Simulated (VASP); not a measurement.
# Electronic density of states of Ir

Iridium (Ir) (space group Fm3̄m, No. 225), a = 3.845 Å. Computed with r²SCAN+rVV10 in VASP (17 × 17 × 17 k-points). The cell was relaxed with r²SCAN+rVV10. Zero is the Fermi level.

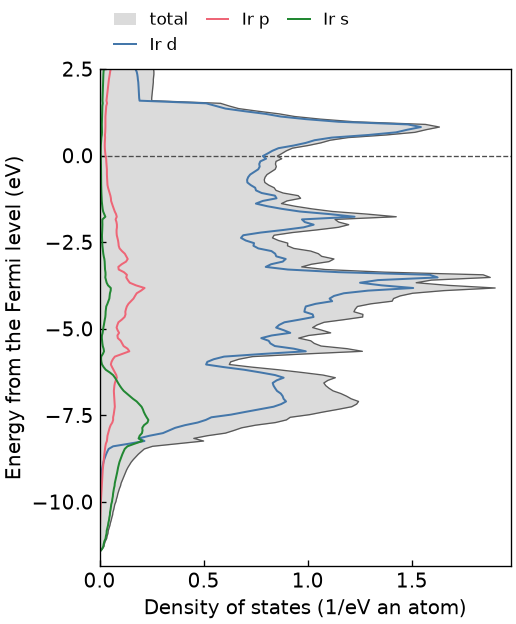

The density of states at the Fermi level is 0.86 per eV and atom; within 0.3 eV of it the states are almost all Ir d. The filled states reach without a break from zero down to about −11.4 eV and hold 9 electrons an atom; taken together they are mostly Ir d (about 75 %). The curves by orbital and the shares of the total count only what lies inside spheres round the atoms; the rest lies between them. Spin–orbit coupling is left out; with Ir in the crystal it would split and shift some of these bands.

Cost of the run (VASP, SCF and DOS, r2SCAN+rVV10, Ir, 1 atom, k-mesh 17×17×17, cutoff 400 eV): 27 s of wall time on 2 MPI ranks of Intel Xeon 6975P-C (Granite Rapids), shared host.
